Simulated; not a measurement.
# MgH₃+ (triplet): B2PLYP, RPA-PBE over vertical gaps between states and displaced geometries, cc-pVTZ

Aim: run MgH₃+ (triplet) with these functionals over vertical gaps between states and displaced geometries, and hold them against the top wave-function level at the same points.

The runs use an electronic-structure code, Gaussian basis; cc-pVTZ, all electrons in the functionals, frozen cores in the correlation of double hybrids and RPA.

The runs, in order: B2PLYP, RPA-PBE, at charge 1, triplet; charge 1, singlet; charge 1, quintet; displaced geometry v1; displaced geometry v2.

23 further runs of the same task are left out: 10 for a known fault of the program, 3 that didn't finish, 10 set aside as unsound or not needed. Runs told in other sessions of the task aren't counted.

## Step 1: The system

The geometry is a PBE0/def2-TZVP stationary point (not a proven minimum).

4 atoms, charge 1, spin multiplicity 3.

Atoms are counted from 1 here; the program's logs count them from 0.

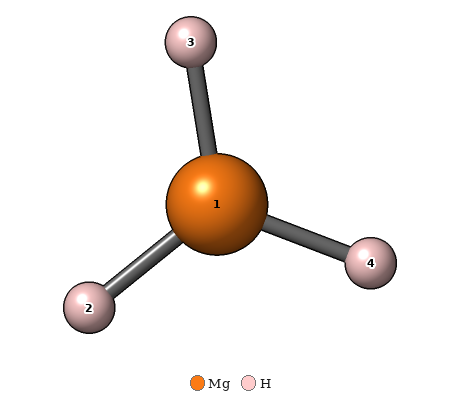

The structure; magnesium orange, hydrogen pink; atoms are numbered from 1 in the order of the file.

No dispersion term is added.

The geometry shown and the zero of energy belong to the point charge 1, triplet. The yardstick, FCI, and other wave-function levels (R restricted, U unrestricted, valence and pair active spaces) come from earlier runs.

## Step 2: B2PLYP, charge 1, triplet

in.yaml reads:

```yaml
crystal:
  periodic: [false, false, false]
  atoms:
    - {symbol: Mg, position_ang: [0.000000, 0.000000, 0.000000]}
    - {symbol: H, position_ang: [1.878525, 0.015918, 0.006100]}
    - {symbol: H, position_ang: [-0.953042, 1.618899, -0.004800]}
    - {symbol: H, position_ang: [-0.925483, -1.634817, -0.001300]}
basis:
  gaussian: {orbitals: cc-pVTZ}
total_charge: 1
magnetization: {spin_polarized: true, initial_magnetization: 2}
hamiltonian: {xc: {name: B2PLYP}}
correlation: {electrons: outside_noble_gas}
```

Started as:

```
$ dft run in.yaml --threads 1 --pin off --events-out ev --progress --plain --max-ram 2393MiB
```

Standard output:

```text
Functional definition: B2PLYP
  name "B2PLYP"
  cite "Grimme, J. Chem. Phys. 124, 034108 (2006) doi:10.1063/1.2148954"
  cite "Becke, Phys. Rev. A 38, 3098 (1988) doi:10.1103/PhysRevA.38.3098"
  cite "Lee, Yang & Parr, Phys. Rev. B 37, 785 (1988) doi:10.1103/PhysRevB.37.785"
  parameter a = 0.53
  parameter c = 0.27
  exchange = (1 - a)*b88_x + a*exact_x
  correlation = (1 - c)*lyp_c + c*(mp2_os + mp2_ss)
420 factors; integrals over basis functions are off by at most 1.1e-3 eV
mean field evaluation 1: about -5476.5162 eV, gradient 4.3e0 eV
mean field evaluation 2: about -5476.5228 eV, gradient 4.3e0 eV
mean field evaluation 4: about -5476.9406 eV, gradient 4.1e-1 eV
mean field evaluation 8: about -5476.9448 eV, gradient 1.2e-2 eV
mean field evaluation 16: about -5476.9448 eV, gradient 9.3e-6 eV
mean field -5476.94484006 eV, -201.2740104656 hartree, gradient 9.3e-6 eV, S^2 2.090564; 0 other end points of the search recorded, 0 dependent functions left out
5 core orbitals not correlated: weight in the atoms' cores, before any rotation towards them, 1.000 or more for the frozen orbitals, at most 0.000 for the correlated occupied ones
reference -5476.94497103 eV, -201.2740152787 hartree; 3, 1 occupied and 68, 70 virtual orbitals, 420 factors
second order -1.09947797 eV of doubles, -0.00000000 eV of singles
Total energy: -5477.24183008 eV, -201.2849246477 hartree
```

Wall time 1.8 s (1 thread of Arm Neoverse V1, shared host).

From the report: ⟨S²⟩ of the determinant 2.091 (pure triplet: 2.00).

## Step 3: B2PLYP, charge 1, singlet

in.yaml, as its differences from that of step 2:

```diff
@@ -10,3 +10,3 @@
 total_charge: 1
-magnetization: {spin_polarized: true, initial_magnetization: 2}
+magnetization: {spin_polarized: true, initial_magnetization: 0}
 hamiltonian: {xc: {name: B2PLYP}}
```

Launched as before.

Standard output (excerpt; [...] marks lines left out):

```text
Functional definition: B2PLYP
  name "B2PLYP"
  cite "Grimme, J. Chem. Phys. 124, 034108 (2006) doi:10.1063/1.2148954"
  cite "Becke, Phys. Rev. A 38, 3098 (1988) doi:10.1103/PhysRevA.38.3098"
  cite "Lee, Yang & Parr, Phys. Rev. B 37, 785 (1988) doi:10.1103/PhysRevB.37.785"
[...]
420 factors; integrals over basis functions are off by at most 1.1e-3 eV
[...]
mean field -5476.36096151 eV, -201.2525533248 hartree, gradient 2.0e-6 eV, S^2 1.054399; 8 other end points of the search recorded, 0 dependent functions left out
5 core orbitals not correlated: weight in the atoms' cores, before any rotation towards them, 1.000 or more for the frozen orbitals, at most 0.000 for the correlated occupied ones
reference -5476.36109621 eV, -201.2525582749 hartree; 2, 2 occupied and 69, 69 virtual orbitals, 420 factors
second order -1.27431981 eV of doubles, -0.00000000 eV of singles
Total energy: -5476.70516256 eV, -201.2652024800 hartree
```

Run time: 12 s. Hardware: 1 thread of Arm Neoverse V1, shared host.

From the report: ⟨S²⟩ of the determinant 1.054 (pure singlet: 0.00). The determinant of B2PLYP (⟨S²⟩ 1.05) is far from a pure spin state, so its energy mixes those of several spin states; that is harmless only where they are near-degenerate.

From charge 1, triplet: +12.4 kcal/mol.

## Step 4: B2PLYP, charge 1, quintet

in.yaml, as its differences from that of step 3:

```diff
@@ -10,3 +10,3 @@
 total_charge: 1
-magnetization: {spin_polarized: true, initial_magnetization: 0}
+magnetization: {spin_polarized: true, initial_magnetization: 4}
 hamiltonian: {xc: {name: B2PLYP}}
```

Same command.

Standard output (excerpt; [...] marks lines left out):

```text
Functional definition: B2PLYP
  name "B2PLYP"
  cite "Grimme, J. Chem. Phys. 124, 034108 (2006) doi:10.1063/1.2148954"
  cite "Becke, Phys. Rev. A 38, 3098 (1988) doi:10.1103/PhysRevA.38.3098"
  cite "Lee, Yang & Parr, Phys. Rev. B 37, 785 (1988) doi:10.1103/PhysRevB.37.785"
[...]
420 factors; integrals over basis functions are off by at most 1.1e-3 eV
[...]
mean field -5471.24253069 eV, -201.0644544615 hartree, gradient 2.5e-7 eV, S^2 6.000022; 4 other end points of the search recorded, 0 dependent functions left out
5 core orbitals not correlated: weight in the atoms' cores, before any rotation towards them, 1.000 or more for the frozen orbitals, at most 0.000 for the correlated occupied ones
reference -5471.24272428 eV, -201.0644615758 hartree; 4, 0 occupied and 67, 71 virtual orbitals, 420 factors
second order -0.21026718 eV of doubles, -0.00000000 eV of singles
Total energy: -5471.29949642 eV, -201.0665479134 hartree
```

Wall time 5.5 s (1 thread of Arm Neoverse V1, shared host).

From the report: ⟨S²⟩ of the determinant 6.000 (pure quintet: 6.00).

From charge 1, triplet: +137.0 kcal/mol.

## Step 5: B2PLYP, displaced geometry v1

in.yaml reads:

```yaml
crystal:
  periodic: [false, false, false]
  atoms:
    - {symbol: Mg, position_ang: [0.000345, -0.000272, 0.003278]}
    - {symbol: H, position_ang: [1.878037, -0.000497, -0.001775]}
    - {symbol: H, position_ang: [-0.905566, 1.661794, -0.055288]}
    - {symbol: H, position_ang: [-0.980784, -1.654736, -0.021986]}
basis:
  gaussian: {orbitals: cc-pVTZ}
total_charge: 1
magnetization: {spin_polarized: true, initial_magnetization: 2}
hamiltonian: {xc: {name: B2PLYP}}
correlation: {electrons: outside_noble_gas}
```

Launched as before.

Standard output (excerpt; [...] marks lines left out):

```text
Functional definition: B2PLYP
  name "B2PLYP"
  cite "Grimme, J. Chem. Phys. 124, 034108 (2006) doi:10.1063/1.2148954"
  cite "Becke, Phys. Rev. A 38, 3098 (1988) doi:10.1103/PhysRevA.38.3098"
  cite "Lee, Yang & Parr, Phys. Rev. B 37, 785 (1988) doi:10.1103/PhysRevB.37.785"
[...]
420 factors; integrals over basis functions are off by at most 1.2e-3 eV
[...]
mean field -5476.94280114 eV, -201.2739355368 hartree, gradient 9.3e-6 eV, S^2 2.094510; 0 other end points of the search recorded, 0 dependent functions left out
5 core orbitals not correlated: weight in the atoms' cores, before any rotation towards them, 1.000 or more for the frozen orbitals, at most 0.000 for the correlated occupied ones
reference -5476.94293339 eV, -201.2739403970 hartree; 3, 1 occupied and 68, 70 virtual orbitals, 420 factors
second order -1.08999155 eV of doubles, -0.00000000 eV of singles
Total energy: -5477.23723111 eV, -201.2847556386 hartree
```

It took 1.9 s on 1 thread of Arm Neoverse V1, shared host.

From the report: ⟨S²⟩ of the determinant 2.095 (pure triplet: 2.00).

From charge 1, triplet: +0.1 kcal/mol.

## Step 6: B2PLYP, displaced geometry v2

in.yaml reads:

```yaml
crystal:
  periodic: [false, false, false]
  atoms:
    - {symbol: Mg, position_ang: [0.009526, 0.003504, -0.001351]}
    - {symbol: H, position_ang: [1.723176, 0.027795, 0.016343]}
    - {symbol: H, position_ang: [-1.031770, 1.598353, -0.002738]}
    - {symbol: H, position_ang: [-0.921103, -1.710633, 0.018976]}
basis:
  gaussian: {orbitals: cc-pVTZ}
total_charge: 1
magnetization: {spin_polarized: true, initial_magnetization: 2}
hamiltonian: {xc: {name: B2PLYP}}
correlation: {electrons: outside_noble_gas}
```

The command is unchanged.

Standard output (excerpt; [...] marks lines left out):

```text
Functional definition: B2PLYP
  name "B2PLYP"
  cite "Grimme, J. Chem. Phys. 124, 034108 (2006) doi:10.1063/1.2148954"
  cite "Becke, Phys. Rev. A 38, 3098 (1988) doi:10.1103/PhysRevA.38.3098"
  cite "Lee, Yang & Parr, Phys. Rev. B 37, 785 (1988) doi:10.1103/PhysRevB.37.785"
[...]
420 factors; integrals over basis functions are off by at most 1.1e-3 eV
[...]
mean field -5476.89722397 eV, -201.2722606065 hartree, gradient 3.5e-6 eV, S^2 2.080788; 0 other end points of the search recorded, 0 dependent functions left out
5 core orbitals not correlated: weight in the atoms' cores, before any rotation towards them, 1.000 or more for the frozen orbitals, at most 0.000 for the correlated occupied ones
reference -5476.89735259 eV, -201.2722653332 hartree; 3, 1 occupied and 68, 70 virtual orbitals, 420 factors
second order -1.11161062 eV of doubles, -0.00000000 eV of singles
Total energy: -5477.19748745 eV, -201.2832950861 hartree
```

Wall time 1.9 s (1 thread of Arm Neoverse V1, shared host).

From the report: ⟨S²⟩ of the determinant 2.081 (pure triplet: 2.00).

From charge 1, triplet: +1.0 kcal/mol.

## Step 7: RPA-PBE, charge 1, triplet

in.yaml reads:

```yaml
crystal:
  periodic: [false, false, false]
  atoms:
    - {symbol: Mg, position_ang: [0.000000, 0.000000, 0.000000]}
    - {symbol: H, position_ang: [1.878525, 0.015918, 0.006100]}
    - {symbol: H, position_ang: [-0.953042, 1.618899, -0.004800]}
    - {symbol: H, position_ang: [-0.925483, -1.634817, -0.001300]}
basis:
  gaussian: {orbitals: cc-pVTZ}
total_charge: 1
magnetization: {spin_polarized: true, initial_magnetization: 2}
hamiltonian: {xc: {name: PBE}}
correlation: {method: rpa, electrons: outside_noble_gas}
```

Launched as before.

Standard output (excerpt; [...] marks lines left out):

```text
Functional definition: PBE
  name "PBE"
  cite "Perdew, Burke & Ernzerhof, Phys. Rev. Lett. 77, 3865 (1996) doi:10.1103/PhysRevLett.77.3865"
  parent pbe
[...]
420 factors; integrals over basis functions are off by at most 1.1e-3 eV
[...]
mean field -5477.02427420 eV, -201.2769296165 hartree, gradient 7.9e-6 eV, S^2 2.029427; 0 other end points of the search recorded, 0 dependent functions left out
5 core orbitals not correlated: weight in the atoms' cores, before any rotation towards them, 1.000 or more for the frozen orbitals, at most 0.000 for the correlated occupied ones
reference -5466.83623981 eV, -200.9025262582 hartree; 3, 1 occupied and 68, 70 virtual orbitals, 420 factors
Total energy: -5470.65241275 eV, -201.0427680271 hartree
```

It took 1.8 s on 1 thread of Arm Neoverse V1, shared host.

From the report: ⟨S²⟩ of the determinant 2.029 (pure triplet: 2.00).

## Step 8: RPA-PBE, charge 1, singlet

in.yaml, as its differences from that of step 7:

```diff
@@ -10,3 +10,3 @@
 total_charge: 1
-magnetization: {spin_polarized: true, initial_magnetization: 2}
+magnetization: {spin_polarized: true, initial_magnetization: 0}
 hamiltonian: {xc: {name: PBE}}
```

Same command.

Standard output (excerpt; [...] marks lines left out):

```text
Functional definition: PBE
  name "PBE"
  cite "Perdew, Burke & Ernzerhof, Phys. Rev. Lett. 77, 3865 (1996) doi:10.1103/PhysRevLett.77.3865"
  parent pbe
[...]
420 factors; integrals over basis functions are off by at most 1.1e-3 eV
[...]
mean field -5476.62340834 eV, -201.2621980679 hartree, gradient 2.8e-6 eV, S^2 1.007574; 17 other end points of the search recorded, 0 dependent functions left out
5 core orbitals not correlated: weight in the atoms' cores, before any rotation towards them, 1.000 or more for the frozen orbitals, at most 0.000 for the correlated occupied ones
reference -5465.99019879 eV, -200.8714348241 hartree; 2, 2 occupied and 69, 69 virtual orbitals, 420 factors
Total energy: -5470.38541372 eV, -201.0329559940 hartree
```

Wall time 20 s (1 thread of Arm Neoverse V1, shared host).

From the report: ⟨S²⟩ of the determinant 1.008 (pure singlet: 0.00). The determinant of RPA-PBE (⟨S²⟩ 1.01) is far from a pure spin state, so its energy mixes those of several spin states; that is harmless only where they are near-degenerate.

From charge 1, triplet: +6.2 kcal/mol.

## Step 9: RPA-PBE, charge 1, quintet

in.yaml, as its differences from that of step 8:

```diff
@@ -10,3 +10,3 @@
 total_charge: 1
-magnetization: {spin_polarized: true, initial_magnetization: 0}
+magnetization: {spin_polarized: true, initial_magnetization: 4}
 hamiltonian: {xc: {name: PBE}}
```

The command is unchanged.

Standard output (excerpt; [...] marks lines left out):

```text
Functional definition: PBE
  name "PBE"
  cite "Perdew, Burke & Ernzerhof, Phys. Rev. Lett. 77, 3865 (1996) doi:10.1103/PhysRevLett.77.3865"
  parent pbe
[...]
420 factors; integrals over basis functions are off by at most 1.1e-3 eV
[...]
mean field -5471.25937751 eV, -201.0650735708 hartree, gradient 8.0e-7 eV, S^2 6.000008; 3 other end points of the search recorded, 0 dependent functions left out
5 core orbitals not correlated: weight in the atoms' cores, before any rotation towards them, 1.000 or more for the frozen orbitals, at most 0.000 for the correlated occupied ones
reference -5462.53259594 eV, -200.7443702631 hartree; 4, 0 occupied and 67, 71 virtual orbitals, 420 factors
Total energy: -5465.15967942 eV, -200.8409138006 hartree
```

Run time: 3.2 s. Hardware: 1 thread of Arm Neoverse V1, shared host.

From the report: ⟨S²⟩ of the determinant 6.000 (pure quintet: 6.00).

From charge 1, triplet: +126.7 kcal/mol.

## Step 10: RPA-PBE, displaced geometry v1

in.yaml reads:

```yaml
crystal:
  periodic: [false, false, false]
  atoms:
    - {symbol: Mg, position_ang: [0.000345, -0.000272, 0.003278]}
    - {symbol: H, position_ang: [1.878037, -0.000497, -0.001775]}
    - {symbol: H, position_ang: [-0.905566, 1.661794, -0.055288]}
    - {symbol: H, position_ang: [-0.980784, -1.654736, -0.021986]}
basis:
  gaussian: {orbitals: cc-pVTZ}
total_charge: 1
magnetization: {spin_polarized: true, initial_magnetization: 2}
hamiltonian: {xc: {name: PBE}}
correlation: {method: rpa, electrons: outside_noble_gas}
```

Same command.

Standard output (excerpt; [...] marks lines left out):

```text
Functional definition: PBE
  name "PBE"
  cite "Perdew, Burke & Ernzerhof, Phys. Rev. Lett. 77, 3865 (1996) doi:10.1103/PhysRevLett.77.3865"
  parent pbe
[...]
420 factors; integrals over basis functions are off by at most 1.2e-3 eV
[...]
mean field -5477.02301942 eV, -201.2768835040 hartree, gradient 1.9e-6 eV, S^2 2.030962; 1 other end points of the search recorded, 0 dependent functions left out
5 core orbitals not correlated: weight in the atoms' cores, before any rotation towards them, 1.000 or more for the frozen orbitals, at most 0.000 for the correlated occupied ones
reference -5466.84071001 eV, -200.9026905352 hartree; 3, 1 occupied and 68, 70 virtual orbitals, 420 factors
Total energy: -5470.64822124 eV, -201.0426139920 hartree
```

Wall time 2.1 s (1 thread of Arm Neoverse V1, shared host).

From the report: ⟨S²⟩ of the determinant 2.031 (pure triplet: 2.00).

From charge 1, triplet: +0.1 kcal/mol.

## Step 11: RPA-PBE, displaced geometry v2

in.yaml reads:

```yaml
crystal:
  periodic: [false, false, false]
  atoms:
    - {symbol: Mg, position_ang: [0.009526, 0.003504, -0.001351]}
    - {symbol: H, position_ang: [1.723176, 0.027795, 0.016343]}
    - {symbol: H, position_ang: [-1.031770, 1.598353, -0.002738]}
    - {symbol: H, position_ang: [-0.921103, -1.710633, 0.018976]}
basis:
  gaussian: {orbitals: cc-pVTZ}
total_charge: 1
magnetization: {spin_polarized: true, initial_magnetization: 2}
hamiltonian: {xc: {name: PBE}}
correlation: {method: rpa, electrons: outside_noble_gas}
```

Same command.

Standard output (excerpt; [...] marks lines left out):

```text
Functional definition: PBE
  name "PBE"
  cite "Perdew, Burke & Ernzerhof, Phys. Rev. Lett. 77, 3865 (1996) doi:10.1103/PhysRevLett.77.3865"
  parent pbe
[...]
420 factors; integrals over basis functions are off by at most 1.1e-3 eV
[...]
mean field -5476.97235614 eV, -201.2750216628 hartree, gradient 3.1e-6 eV, S^2 2.026410; 0 other end points of the search recorded, 0 dependent functions left out
5 core orbitals not correlated: weight in the atoms' cores, before any rotation towards them, 1.000 or more for the frozen orbitals, at most 0.000 for the correlated occupied ones
reference -5466.80673863 eV, -200.9014421101 hartree; 3, 1 occupied and 68, 70 virtual orbitals, 420 factors
Total energy: -5470.60172937 eV, -201.0409054473 hartree
```

It took 1.8 s on 1 thread of Arm Neoverse V1, shared host.

From the report: ⟨S²⟩ of the determinant 2.026 (pure triplet: 2.00).

From charge 1, triplet: +1.2 kcal/mol.

## Step 12: Against the wave-function levels

The yardstick is full CI for this spin, exact in this basis with these frozen cores. It comes from earlier runs at the same points. Energies in kcal/mol, counted from charge 1, triplet; blanks weren't run or aren't comparable.

| level | triplet to singlet | triplet to quintet | displacement v1 | displacement v2 |
| --- | --- | --- | --- | --- |
| FCI | 13.2 | 129.4 | 0.1 | 1.0 |
| B2PLYP |  | 137.0 | 0.1 | 1.0 |
| RPA-PBE |  | 126.7 | 0.1 | 1.2 |

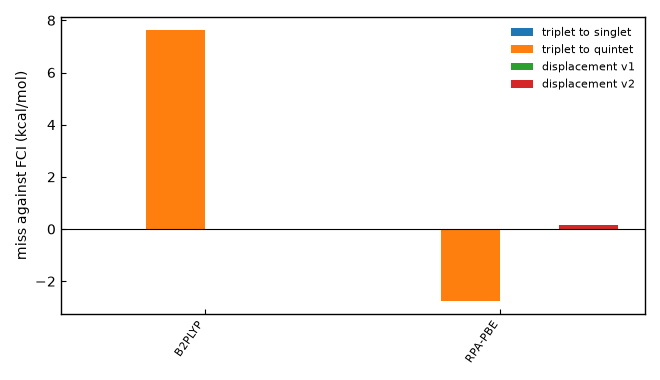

Misses of the gaps against FCI.

Largest miss and mean time a point (FCI took 45 s a point; shared hosts):

```
  level  largest miss (kcal/mol)               where  time a point
 B2PLYP                     +7.6  triplet to quintet         4.5 s
RPA-PBE                     -2.8  triplet to quintet         5.8 s
```

## Step 13: What came out

```
               quantity                               value
triplet to singlet, FCI                       13.2 kcal/mol
triplet to quintet, FCI                      129.4 kcal/mol
   displacement v1, FCI                        0.1 kcal/mol
   displacement v2, FCI                        1.0 kcal/mol
   largest miss, B2PLYP  +7.6 kcal/mol (triplet to quintet)
  largest miss, RPA-PBE  -2.8 kcal/mol (triplet to quintet)
```

Of the functionals, RPA-PBE keep the smallest largest miss at the points compared (at most 2.8 kcal/mol) and B2PLYP strays most (7.6 kcal/mol, at triplet to quintet). B2PLYP, RPA-PBE clearly break the spin symmetry at some points (⟨S²⟩ up to 1.05 above the pure value), so energy there is bought with a mixed spin. Functionals and the yardstick converge differently with the basis, so part of each miss in cc-pVTZ is the basis.
